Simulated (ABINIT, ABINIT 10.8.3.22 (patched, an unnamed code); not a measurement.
## How the form of the self-energy moves the gap of LiH (Fm-3m)

Aim: compare treatments of exchange, screening and correlation for the gap of LiH (Fm-3m).

Program: ABINIT 10.8.3.22 (patched build). Level of theory: PBE and many-body steps on it, plane waves. Results are calculated unless marked as measured.

The database entry behind the starting cell differs from later determinations by our own check (the deuteride, about 0.2 % short), so it need not match the best structure at ambient conditions.

## (1) The starting structure

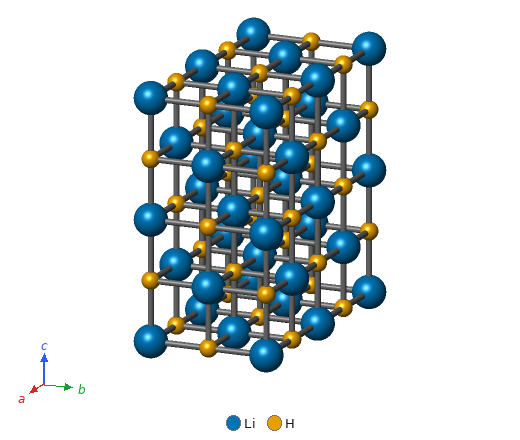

Start, viewed slightly off an axis; lithium blue, hydrogen orange. 2×1×2 cells are drawn. This picture shows the conventional cell, with its axes. Some periodic images of atoms are drawn too.

The cell and positions come from the Crystallography Open Database and are kept as given unless a step says otherwise.

## (2) Empty states on the mesh, 6×6×6 mesh, 120 bands

This step: ABINIT 10.8.3.22 (patched build); DFT, PBE, plane waves, norm-conserving pseudopotentials.

The sums over transitions need many empty states on a uniform mesh; this step solves for them.

Contents of run.abi:

```
acell 3*1.0 Angstrom
rprim 
  0.000000000000 2.036750000000 2.036750000000
  2.036750000000 -0.000000000000 2.036750000000
  2.036750000000 2.036750000000 -0.000000000000
ntypat 2
znucl 3 1
natom 2
typat 1 2
xred 
  0.000000000000 0.000000000000 0.000000000000
  0.500000000000 0.500000000000 0.500000000000
pp_dirpath "pseudos"
pseudos "Li.upf, H.upf"
ecut 33
ngkpt 6 6 6
nshiftk 1
shiftk 0 0 0
kptopt 1
chksymbreak 0
iscf -2
irdden 1
istwfk *1
nband 120
nbdbuf 10
tolwfr 1e-09
nstep 60
prtvol 0
indata_prefix "in"
outdata_prefix "out"
tmpdata_prefix "tmp"
```

Started as:

```sh
$ abinit run.abi > log
```

Numbers of over 12 decimals in the logs are rounded to 6 here.

Output:

```text
.Version 10.8.3.22 of ABINIT. v10.8.2 released Aug 2026.

 Symmetries : space group Fm -3 m (#225); Bravais cF (face-center cubic)
[... echo of the input left out ...]
== DATASET  1 ==================================================================
-   mpi_nproc: 1, omp_nthreads: -1 (-1 if OMP is not activated)

--- !DatasetInfo
iteration_state: {dtset: 1, }
dimensions: {natom: 2, nkpt: 16, mband: 120, nsppol: 1, nspinor: 1, nspden: 1, mpw: 1056, }
cutoff_energies: {ecut:  33.0, pawecutdg:  -1.0, }
[...]
6.41402    6.41402    6.41402    6.42799    6.42799    6.44372    6.44372    6.44372
   6.45425    7.31056    7.52815    7.52833    7.53046    7.62600    7.62881    7.65710
 prteigrs : prtvol=0 or 1, do not print more k-points.

== END DATASET(S) ==============================================================
================================================================================

 -outvars: echo values of variables after computation  --------
            nband         120
             nkpt          16
          spgroup         225
 [... the other variables as echoed above ...]

 Calculation completed.
```

Run time: 38 s. Hardware: 1 MPI rank of Arm Neoverse V1, shared host; peak memory 0.08 GiB.

This step gave:

```
gap                                                           : 3.022 eV
k of the valence top                                          : 0.5, 0.5, 0
k of the conduction bottom                                    : 0.5, 0.5, 0
least direct gap                                              : 3.022 eV
k points computed                                             : 16
lowest point of the top converged band, above the valence top : 175.6906 eV
```

On this mesh the gap is 3.022 eV.

The density comes from a self-consistent run that is not shown.

## (3) Screening, 6×6×6 mesh, 46 bands, screening to 141.5 eV

The RPA dielectric matrix is built and inverted for each q.

This step: RPA screening on PBE, plane waves, norm-conserving pseudopotentials.

run.abi: that of step 2 with these lines changed.

```diff
@@ -20,10 +20,11 @@
 chksymbreak 0
-iscf -2
-irdden 1
 istwfk *1
-nband 120
-nbdbuf 10
-tolwfr 1e-09
-nstep 60
-prtvol 0
+occopt 1
+irdwfk 1
+optdriver 3
+nband 46
+ecuteps 5.2
+inclvkb 2
+awtr 1
+symchi 1
 indata_prefix "in"
```

Started as:

```sh
$ abinit run.abi > log
```

Output:

```text
.Version 10.8.3.22 of ABINIT. v10.8.2 released Aug 2026.

 Symmetries : space group Fm -3 m (#225); Bravais cF (face-center cubic)
[... echo of the input left out ...]
== DATASET  1 ==================================================================
-   mpi_nproc: 1, omp_nthreads: -1 (-1 if OMP is not activated)

--- !DatasetInfo
iteration_state: {dtset: 1, }
dimensions: {natom: 2, nkpt: 16, mband: 46, nsppol: 1, nspinor: 1, nspden: 1, mpw: 1056, }
cutoff_energies: {ecut:  33.0, pawecutdg:  -1.0, }
electrons: {nelect:   4.00000000E+00, charge:   0.00000000E+00, occopt:   1.00000000E+00, tsmear:   1.00000000E-02, }

 SCREENING: Calculation of the susceptibility and dielectric matrices

 Based on a program developped by R.W. Godby, V. Olevano, G. Onida, and L. Reining.
 Incorporated in ABINIT by V. Olevano, G.-M. Rignanese, and M. Torrent.
.Using double precision arithmetic ; gwpc =  8

[... cell and pseudopotentials left out ...]
--------------------------------------------------------------------------------

 ==== K-mesh for the wavefunctions ====
 Number of points in the irreducible wedge :    16
[... list of points left out ...]
 Together with 48 symmetry operations and time-reversal symmetry
 yields   216 points in the full Brillouin Zone.

 ==== Q-mesh for the screening function ====
 Number of points in the irreducible wedge :    16
[... list of points left out ...]
 Together with 48 symmetry operations and time-reversal symmetry
 yields   216 points in the full Brillouin Zone.

 setmesh: FFT mesh size selected  =    20x   20x   20
          total number of points  =         8000

 vcoul_init : cutoff-mode = AUXILIARY_FUNCTION
 q-points for optical limit:   1
     1)      0.000010    0.000020    0.000030

- screening: taking advantage of time-reversal symmetry
- Maximum band index for partially occupied states nbvw = 2
- Remaining bands to be divided among processors   nbcw = 44
- Number of bands treated by each node ~44

 Number of electrons calculated from density =    4.0000; Expected =    4.0000
 average of density, n =  0.035077
 r_s =    1.8951
 omega_plasma =   18.0662 [eV]

 calculating chi0 at frequencies [eV] :
  1    0.000000E+00    0.000000E+00
  2    0.000000E+00    1.806615E+01

--------------------------------------------------------------------------------
  q-point number  1        q = ( 0.000000, 0.000000, 0.000000) [r.l.u.]
--------------------------------------------------------------------------------
[... chi0 elements left out ...]
 For q-point:  0.000010 0.000020 0.000030
  dielectric constant =   4.1837
  dielectric constant without local fields =   4.5871

  Average fulfillment of the sum rule on Im[epsilon] for q-point    1 :     80.79  [%]
[... wings left out ...]
  q-point number  2        q = ( 0.166667, 0.000000, 0.000000) [r.l.u.]
--------------------------------------------------------------------------------
[... chi0 elements left out ...]
  Average fulfillment of the sum rule on Im[epsilon] for q-point    2 :     92.13  [%]

 [... 14 further q-points ...]
```

It took 14 s on 1 MPI rank; peak memory 0.16 GiB.

Numbers from this step:

| Property | Result |
| --- | --- |
| ε∞ with local fields, on this mesh, along the program's q direction | 4.184 |
| the same without local fields | 4.587 |
| plasma frequency | 18.07 eV |
| plane waves in the screening matrix | 59 |

Local fields lower ε∞ by 9 %.

## (4) G0W0, Godby-Needs plasmon pole

The self-energy is evaluated for the states that the input lists, and the levels follow from it, in one-shot runs by the linearised quasiparticle equation.

This step: G0W0 on PBE, plane waves, norm-conserving pseudopotentials.

run.abi: that of step 3 with these lines changed.

```diff
@@ -23,8 +23,17 @@
 irdwfk 1
-optdriver 3
+optdriver 4
 nband 46
+gwcalctyp 0
+ecutsigx 33
+symsigma 1
+nkptgw 2
+kptgw 
+  0.5000000000 0.5000000000 0.0000000000
+  0.0000000000 0.0000000000 0.0000000000
+bdgw 
+  1 5
+  1 6
 ecuteps 5.2
-inclvkb 2
-awtr 1
-symchi 1
+irdscr 1
+ppmodel 1
 indata_prefix "in"
```

Started as:

```sh
$ abinit run.abi > log
```

Output:

```text
.Version 10.8.3.22 of ABINIT. v10.8.2 released Aug 2026.

 Symmetries : space group Fm -3 m (#225); Bravais cF (face-center cubic)
[... echo of the input left out ...]
== DATASET  1 ==================================================================
-   mpi_nproc: 1, omp_nthreads: -1 (-1 if OMP is not activated)

--- !DatasetInfo
iteration_state: {dtset: 1, }
dimensions: {natom: 2, nkpt: 16, mband: 46, nsppol: 1, nspinor: 1, nspden: 1, mpw: 1056, }
cutoff_energies: {ecut:  33.0, pawecutdg:  -1.0, }
electrons: {nelect:   4.00000000E+00, charge:   0.00000000E+00, occopt:   1.00000000E+00, tsmear:   1.00000000E-02, }

 SIGMA: Calculation of the GW corrections

 Based on a program developped by R.W. Godby, V. Olevano, G. Onida, and L. Reining.
 Incorporated in ABINIT by V. Olevano, G.-M. Rignanese, and M. Torrent.
.Using double precision arithmetic ; gwpc =  8

[... cell and pseudopotentials left out ...]
--------------------------------------------------------------------------------

 ==== K-mesh for the wavefunctions ====
 Number of points in the irreducible wedge :    16
[... list of points left out ...]
 Together with 48 symmetry operations and time-reversal symmetry
 yields   216 points in the full Brillouin Zone.

 ==== Q-mesh for screening function ====
 Number of points in the irreducible wedge :    16
[... list of points left out ...]
 Together with 48 symmetry operations and time-reversal symmetry
 yields   216 points in the full Brillouin Zone.

 vcoul_init : cutoff-mode = AUXILIARY_FUNCTION
 q-points for optical limit:   1
     1)      0.000010    0.000020    0.000030
 setmesh: FFT mesh size selected  =    30x   30x   30
          total number of points  =        27000

 Number of electrons calculated from density =    4.0000; Expected =    4.0000
 average of density, n =  0.035077
 r_s =    1.8951
 omega_plasma =   18.0662 [eV]

 === KS Band Gaps ===
  >>>> For spin  1
   Minimum direct gap =   3.0221 [eV], located at k-point      :   0.5000  0.5000  0.0000
   Fundamental gap    =   3.0221 [eV], Top of valence bands at :   0.5000  0.5000  0.0000
                                       Bottom of conduction at :   0.5000  0.5000  0.0000
 SIGMA fundamental parameters:
 PLASMON POLE MODEL  1
 number of plane-waves for SigmaX                 1037
 number of plane-waves for SigmaC and W             59
 number of plane-waves for wavefunctions          1037
 number of bands                                    46
 number of independent spin polarizations            1
 number of spinorial components                      1
 number of k-points in IBZ                          16
 number of q-points in IBZ                          16
 number of symmetry operations                      48
 number of k-points in BZ                          216
 number of q-points in BZ                          216
 number of frequencies for dSigma/dE                 9
 frequency step for dSigma/dE [eV]                0.25
 number of omega for Sigma on real axis              0
 max omega for Sigma on real axis  [eV]           0.00
 zcut for avoiding poles [eV]                     0.10

 EPSILON^-1 parameters (SCR file):
 dimension of the eps^-1 matrix on file             59
 dimension of the eps^-1 matrix used                59
 number of plane-waves for wavefunctions          1037
 number of bands                                    46
 number of q-points in IBZ                          16
 number of frequencies                               2
 number of real frequencies                          1
 number of imag frequencies                          1

 matrix elements of self-energy operator (all in [eV])

 Perturbative Calculation

--- !SelfEnergy_ee
iteration_state: {dtset: 1, }
kpoint     : [   0.500,    0.500,    0.000, ]
spin       : 1
KS_gap     :    3.022
QP_gap     :    4.848
Delta_QP_KS:    1.826
data: !SigmaeeData |
     Band     E0 <VxcDFT>   SigX SigC(E0)      Z dSigC/dE  Sig(E)    E-E0       E
        1 -44.599 -25.708 -39.768   5.171   0.786  -0.272 -32.698  -6.990 -51.588
        2  -0.348 -11.307 -14.604   1.635   0.771  -0.296 -12.589  -1.282  -1.630
        3   2.674  -7.646  -3.654  -3.320   0.810  -0.235  -7.102   0.545   3.219
        4  10.239  -8.235  -2.665  -4.483   0.778  -0.285  -7.389   0.846  11.085
        5  10.239  -8.235  -2.665  -4.483   0.778  -0.285  -7.389   0.846  11.085

--- !SelfEnergy_ee
iteration_state: {dtset: 1, }
kpoint     : [   0.000,    0.000,    0.000, ]
spin       : 1
KS_gap     :   20.729
QP_gap     :   22.942
Delta_QP_KS:    2.213
data: !SigmaeeData |
     Band     E0 <VxcDFT>   SigX SigC(E0)      Z dSigC/dE  Sig(E)    E-E0       E
        1 -44.649 -25.626 -39.706   5.175   0.778  -0.285 -32.558  -6.933 -51.582
        2  -5.602  -9.916 -15.613   3.467   0.713  -0.403 -11.505  -1.589  -7.191
        3  15.128 -11.719  -4.658  -6.119   0.663  -0.509 -11.095   0.624  15.752
        4  17.057  -8.963  -2.437  -5.381   0.699  -0.431  -8.163   0.800  17.857
        5  17.057  -8.963  -2.437  -5.381   0.699  -0.431  -8.163   0.800  17.857
        6  17.057  -8.963  -2.437  -5.381   0.699  -0.431  -8.163   0.800  17.857

== END DATASET(S) ==============================================================
================================================================================

 -outvars: echo values of variables after computation  --------
           etotal      0.0000000000E+00
            nband          46
             nkpt          16
          spgroup         225
 [... the other variables as echoed above ...]

 Calculation completed.
```

It took 4.2 s on 1 MPI rank; peak memory 0.17 GiB.

Numbers from this step:

| Item | Value |
| --- | --- |
| G0W0 gap on the points computed | 4.849 eV |
| starting gap on the mesh | 3.022 eV |
| k of the valence top | 0.5, 0.5, 0 |
| k of the conduction bottom | 0.5, 0.5, 0 |
| Z at the valence top | 0.771 |
| Z at the conduction bottom | 0.81 |
| least direct G0W0 gap on the computed points | 4.849 eV |

The gap on the mesh goes from 3.02 eV to 4.85 eV, a correction of +1.83 eV.

## (5) G0W0, Hybertsen-Louie plasmon pole

run.abi: that of step 4 with these lines changed.

```diff
@@ -37,3 +37,3 @@
 irdscr 1
-ppmodel 1
+ppmodel 2
 indata_prefix "in"
```

Started as:

```sh
$ abinit run.abi > log
```

Output:

```text
.Version 10.8.3.22 of ABINIT. v10.8.2 released Aug 2026.

 Symmetries : space group Fm -3 m (#225); Bravais cF (face-center cubic)
[... echo of the input left out ...]
== DATASET  1 ==================================================================
-   mpi_nproc: 1, omp_nthreads: -1 (-1 if OMP is not activated)

--- !DatasetInfo
iteration_state: {dtset: 1, }
dimensions: {natom: 2, nkpt: 16, mband: 46, nsppol: 1, nspinor: 1, nspden: 1, mpw: 1056, }
cutoff_energies: {ecut:  33.0, pawecutdg:  -1.0, }
electrons: {nelect:   4.00000000E+00, charge:   0.00000000E+00, occopt:   1.00000000E+00, tsmear:   1.00000000E-02, }

 SIGMA: Calculation of the GW corrections

 Based on a program developped by R.W. Godby, V. Olevano, G. Onida, and L. Reining.
 Incorporated in ABINIT by V. Olevano, G.-M. Rignanese, and M. Torrent.
.Using double precision arithmetic ; gwpc =  8

[... cell and pseudopotentials left out ...]
--------------------------------------------------------------------------------

 ==== K-mesh for the wavefunctions ====
 Number of points in the irreducible wedge :    16
[... list of points left out ...]
 Together with 48 symmetry operations and time-reversal symmetry
 yields   216 points in the full Brillouin Zone.

 ==== Q-mesh for screening function ====
 Number of points in the irreducible wedge :    16
[... list of points left out ...]
 Together with 48 symmetry operations and time-reversal symmetry
 yields   216 points in the full Brillouin Zone.

 vcoul_init : cutoff-mode = AUXILIARY_FUNCTION
 q-points for optical limit:   1
     1)      0.000010    0.000020    0.000030
 setmesh: FFT mesh size selected  =    30x   30x   30
          total number of points  =        27000

 Number of electrons calculated from density =    4.0000; Expected =    4.0000
[...]
number of omega for Sigma on real axis              0
 max omega for Sigma on real axis  [eV]           0.00
 zcut for avoiding poles [eV]                     0.10

 EPSILON^-1 parameters (SCR file):
 dimension of the eps^-1 matrix on file             59
 dimension of the eps^-1 matrix used                59
 number of plane-waves for wavefunctions          1037
 number of bands                                    46
 number of q-points in IBZ                          16
 number of frequencies                               2
 number of real frequencies                          1
 number of imag frequencies                          1

 matrix elements of self-energy operator (all in [eV])

 Perturbative Calculation

--- !SelfEnergy_ee
iteration_state: {dtset: 1, }
kpoint     : [   0.500,    0.500,    0.000, ]
spin       : 1
KS_gap     :    3.022
QP_gap     :    4.773
Delta_QP_KS:    1.751
data: !SigmaeeData |
     Band     E0 <VxcDFT>   SigX SigC(E0)      Z dSigC/dE  Sig(E)    E-E0       E
        1 -44.599 -25.708 -39.768   6.327   0.788  -0.270 -31.799  -6.091 -50.689
        2  -0.348 -11.307 -14.604   1.423   0.838  -0.193 -12.877  -1.570  -1.918
        3   2.674  -7.646  -3.654  -3.779   0.851  -0.175  -7.465   0.182   2.856
[...]
--- !SelfEnergy_ee
iteration_state: {dtset: 1, }
kpoint     : [   0.000,    0.000,    0.000, ]
spin       : 1
KS_gap     :   20.729
QP_gap     :   24.112
Delta_QP_KS:    3.383
data: !SigmaeeData |
     Band     E0 <VxcDFT>   SigX SigC(E0)      Z dSigC/dE  Sig(E)    E-E0       E
[...]
5  17.057  -8.963  -2.437  -5.491   0.815  -0.227  -8.120   0.843  17.900
        6  17.057  -8.963  -2.437  -5.491   0.815  -0.227  -8.120   0.843  17.900

== END DATASET(S) ==============================================================
================================================================================

 -outvars: echo values of variables after computation  --------
           etotal      0.0000000000E+00
            nband          46
             nkpt          16
          spgroup         225
 [... the other variables as echoed above ...]

 Calculation completed.
```

It took 4.2 s on 1 MPI rank; peak memory 0.17 GiB.

Numbers from this step:

```yaml
g0w0_gap_on_the_points_computed: 4.774 eV
starting_gap_on_the_mesh: 3.022 eV
k_of_the_valence_top: 0.5, 0.5, 0
k_of_the_conduction_bottom: 0.5, 0.5, 0
z_at_the_valence_top: 0.838
z_at_the_conduction_bottom: 0.851
least_direct_g0w0_gap_on_the_computed_points: 4.774 eV
```

Against G0W0 in ABINIT (6×6×6 mesh, 46 bands, screening to 141.5 eV, Godby-Needs plasmon pole), the gap moves by −0.075 eV.

## (6) G0W0, Engel-Farid plasmon pole

run.abi: that of step 5 with these lines changed.

```diff
@@ -37,3 +37,3 @@
 irdscr 1
-ppmodel 2
+ppmodel 4
 indata_prefix "in"
```

Started as:

```sh
$ abinit run.abi > log
```

Output:

```text
.Version 10.8.3.22 of ABINIT. v10.8.2 released Aug 2026.

 Symmetries : space group Fm -3 m (#225); Bravais cF (face-center cubic)
[... echo of the input left out ...]
== DATASET  1 ==================================================================
-   mpi_nproc: 1, omp_nthreads: -1 (-1 if OMP is not activated)

--- !DatasetInfo
iteration_state: {dtset: 1, }
dimensions: {natom: 2, nkpt: 16, mband: 46, nsppol: 1, nspinor: 1, nspden: 1, mpw: 1056, }
cutoff_energies: {ecut:  33.0, pawecutdg:  -1.0, }
[...]
Band     E0 <VxcDFT>   SigX SigC(E0)      Z dSigC/dE  Sig(E)    E-E0       E
[...]
5  17.057  -8.963  -2.437  -5.310   0.762  -0.312  -8.036   0.927  17.984
        6  17.057  -8.963  -2.437  -5.310   0.762  -0.312  -8.036   0.927  17.984

== END DATASET(S) ==============================================================
================================================================================

 -outvars: echo values of variables after computation  --------
           etotal      0.0000000000E+00
            nband          46
             nkpt          16
          spgroup         225
 [... the other variables as echoed above ...]

 Calculation completed.
```

Run time: 2.8 s. Hardware: 1 MPI rank; peak memory 0.17 GiB.

Numbers from this step:

| Item | Value |
| --- | --- |
| G0W0 gap on the points computed | 4.869 eV |
| starting gap on the mesh | 3.022 eV |
| k of the valence top | 0.5, 0.5, 0 |
| k of the conduction bottom | 0.5, 0.5, 0 |
| least direct G0W0 gap on the computed points | 4.869 eV |

Against G0W0 in ABINIT (6×6×6 mesh, 46 bands, screening to 141.5 eV, Godby-Needs plasmon pole), the gap moves by +0.020 eV.

(Continued in part 2 of 2.)

[Paths, hosts, dates, memory and timing lines, banners, echoed tables and standing remarks are left out of the program output.]

[Logs are printed without paths, hosts, clocks, repeated set-up lines and the standing remarks that a program may print on its own settings, such as how far it seeks lower states.]

[Runs of the session that timed out or met a known fault of the program may be left out.]

[Hosts, paths, dates, database ids (printed as entryN), source tags and the programs' standing remarks are cut or masked in the printed files.]

[G0W0 gaps are taken among the corrected bands and points alone; a level outside them can change the order at an edge.]

[Where the unnamed code stands beside ABINIT at settings called matched, ABINIT's density can come from a denser mesh and the files from another edition; pairs whose starting gaps differed by over 0.03 eV were left out, so agreement reads better than it is.]
